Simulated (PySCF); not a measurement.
**RbF (SMILES [F][Rb]): CAM-B3LYP/def2-TZVP (core potential)**

Aim: the vertical ionisation energy of RbF at CAM-B3LYP/def2-TZVP (core potential), from 2 runs. 

The results are computed with PySCF 2.14.0.

6 further runs of the same task are left out: 6 set aside as unsound or not needed.

## Step 1: The system as given

The species is RbF (2 atoms), meant as a singlet with charge 0. As SMILES, `[F][Rb]`. The shape is that of a PBE0-D4/def2-TZVP optimisation.

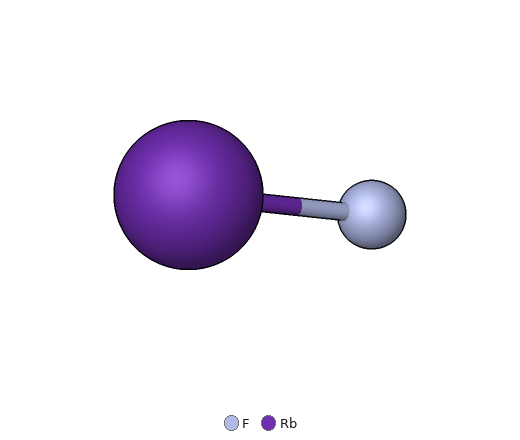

The structure, seen from a chosen angle (fluorine light blue, rubidium purple).

## Step 2: The energy at CAM-B3LYP/def2-TZVP (core potential)

Contents of input.py:

```python
from pyscf import gto, dft

mol = gto.M(
    atom=[
    ('F', (-0.000000, 0.000000, -0.070970)),
    ('Rb', (0.000000, -0.000000, 2.268560)),
],
    ecp={'Rb': 'def2-svp'},
    max_memory=1860,
    basis='def2-tzvp',
    verbose=4,
    charge=0,
)

mf = dft.RKS(mol, xc='cam-b3lyp')
mf.conv_tol = 1e-10
mf.grids.level = 5
mf.kernel()
if not mf.converged:
    mf = mf.newton().run(mf.mo_coeff, mf.mo_occ)

energy = mf.e_tot
print(f'total energy: {energy:.8f} hartree')
```

Launch:

```bash
OMP_NUM_THREADS=1 python input.py
```

Output:

```text
PySCF version 2.14.0

[INPUT] num. atoms = 2
[INPUT] num. electrons = 18
[INPUT] charge = 0
[INPUT] spin (= nelec alpha-beta = 2S) = 0
[INPUT] symmetry False subgroup None
[INPUT] Mole.unit = angstrom
[INPUT] Symbol           X                Y                Z      unit          X                Y                Z       unit  Magmom
[INPUT]  1 F      0.000000000000   0.000000000000  -0.070970000000 AA    0.000000000000   0.000000000000  -0.134113863060 Bohr   0.0
[INPUT]  2 Rb     0.000000000000   0.000000000000   2.268560000000 AA    0.000000000000   0.000000000000   4.286957097143 Bohr   0.0

nuclear repulsion = 18.3213526154911
number of shells = 24
number of NR pGTOs = 89
number of NR cGTOs = 64
basis = def2-tzvp
ecp = {'Rb': 'def2-svp'}

******** <class 'pyscf.dft.rks.RKS'> ********
method = RKS
initial guess = minao
damping factor = 0
level_shift factor = 0
DIIS = <class 'pyscf.scf.diis.CDIIS'>
diis_start_cycle = 1
diis_space = 8
diis_damp = 0
SCF conv_tol = 1e-10
SCF conv_tol_grad = None
SCF max_cycles = 50
direct_scf = True
direct_scf_tol = 1e-13
XC library pyscf.dft.libxc version 7.0.0
    S. Lehtola, C. Steigemann, M. J.T. Oliveira, and M. A.L. Marques.,  SoftwareX 7, 1–5 (2018)
XC functionals = cam-b3lyp
    T. Yanai, D. P. Tew, and N. C. Handy.,  Chem. Phys. Lett. 393, 51 (2004)
radial grids:
    Treutler-Ahlrichs [JCP 102, 346 (1995); DOI:10.1063/1.469408] (M4) radial grids

becke partition: Becke, JCP 88, 2547 (1988); DOI:10.1063/1.454033
pruning grids: <function nwchem_prune>
grids dens level: 5
symmetrized grids: False
atomic radii adjust function: <function treutler_atomic_radii_adjust>
small_rho_cutoff = 0
Set gradient conv threshold to 1e-05
Initial guess from minao.
tot grids = 91208
init E= -120.999366891181
  HOMO = -0.650278302930087  LUMO = -0.174891742250004  gap/eV = 12.93593
cycle= 1 E= -123.836797370349  delta_E= -2.84  |g|= 0.884  |ddm|= 2.26
  HOMO = -0.0313647429924306  LUMO = -0.0115052614800958  gap/eV = 0.54040
cycle= 2 E= -122.216968711454  delta_E= 1.62  |g|= 2.85  |ddm|= 1.89
  HOMO = -0.303997779718023  LUMO = -0.0333809535140686  gap/eV = 7.36386
cycle= 3 E= -123.979590113638  delta_E= -1.76  |g|= 0.116  |ddm|= 1.63
  HOMO = -0.266836526489191  LUMO = -0.0311195949781878  gap/eV = 6.41418
cycle= 4 E= -123.98395094509  delta_E= -0.00436  |g|= 0.0348  |ddm|= 0.18
  HOMO = -0.275811777000884  LUMO = -0.0279894136340746  gap/eV = 6.74359
cycle= 5 E= -123.98415241994  delta_E= -0.000201  |g|= 0.0082  |ddm|= 0.0325
  HOMO = -0.279346682987479  LUMO = -0.0278973797795741  gap/eV = 6.84228
cycle= 6 E= -123.984168229359  delta_E= -1.58e-05  |g|= 0.00138  |ddm|= 0.00961
  HOMO = -0.279650003784864  LUMO = -0.0279128850653219  gap/eV = 6.85012
cycle= 7 E= -123.984168996767  delta_E= -7.67e-07  |g|= 0.000197  |ddm|= 0.00233
  HOMO = -0.279675785241577  LUMO = -0.0279071172925878  gap/eV = 6.85097
cycle= 8 E= -123.984169057252  delta_E= -6.05e-08  |g|= 6.18e-05  |ddm|= 0.000855
  HOMO = -0.27966800946155  LUMO = -0.0279077103914563  gap/eV = 6.85075
cycle= 9 E= -123.98416906403  delta_E= -6.78e-09  |g|= 7.29e-06  |ddm|= 0.000382
  HOMO = -0.279666669934222  LUMO = -0.0279076896080211  gap/eV = 6.85071
cycle= 10 E= -123.984169064103  delta_E= -7.29e-11  |g|= 2.14e-06  |ddm|= 3.58e-05
  HOMO = -0.279666541789012  LUMO = -0.0279077172539612  gap/eV = 6.85071
Extra cycle  E= -123.984169064106  delta_E= -3.13e-12  |g|= 8.38e-07  |ddm|= 5.2e-06
converged SCF energy = -123.984169064106
total energy: -123.98416906 hartree
```

Run time: 4.2 s. Hardware: 1 thread of Arm Neoverse V2, shared host; peak memory 0.3 GiB.

## Step 3: The doublet cation

Contents of calc.py:

```python
from pyscf import gto, dft

molecule = gto.M(
    atom=[
    ('F', (-0.000000, 0.000000, -0.070970)),
    ('Rb', (0.000000, -0.000000, 2.268560)),
],
    verbose=3,
    ecp={'Rb': 'def2-svp'},
    charge=1,
    spin=1,
    max_memory=1860,
    basis='def2-tzvp',
)

myscf = dft.UKS(molecule)
myscf.xc = 'cam-b3lyp'
myscf.conv_tol = 1e-10
myscf.grids.level = 5
myscf.kernel()
if not myscf.converged:
    myscf = myscf.newton().run(myscf.mo_coeff, myscf.mo_occ)

etot = myscf.e_tot
print(f'total energy: {etot:.8f} hartree')
```

Launch:

```bash
OMP_NUM_THREADS=1 python calc.py
```

Output:

```text
WARN: HOMO -0.650278302930083 >= LUMO -0.650278302930084

converged SCF energy = -123.638340295575  <S^2> = 0.75173761  2S+1 = 2.0017369
total energy: -123.63834030 hartree
```

Run time: 6 s. Hardware: 1 thread of Arm Neoverse V2, shared host; peak memory 0.31 GiB.

## Step 4: Summary of results

At CAM-B3LYP/def2-TZVP (core potential):

| quantity | value |
| --- | --- |
| singlet RbF: total energy | -123.98417 Eh |
| singlet RbF: dipole moment | 9.06 D |
| singlet RbF: HOMO energy | -7.61 eV |
| singlet RbF: LUMO energy | -0.76 eV |
| singlet RbF: HOMO–LUMO gap | 6.85 eV |
| doublet cation: total energy | -123.63834 Eh |
| doublet cation: HOMO energy (highest over α and β) | -20.03 eV |
| doublet cation: LUMO energy (lowest over α and β) | -11.51 eV |
| doublet cation: ⟨S²⟩ | 0.752 |
| vertical ionisation energy (to the doublet cation) | 9.410 eV |

In words: The vertical ionisation energy comes to 9.41 eV (908 kJ/mol). −ε(HOMO) before ionisation, 7.61 eV, is 1.80 eV below this ionisation energy.
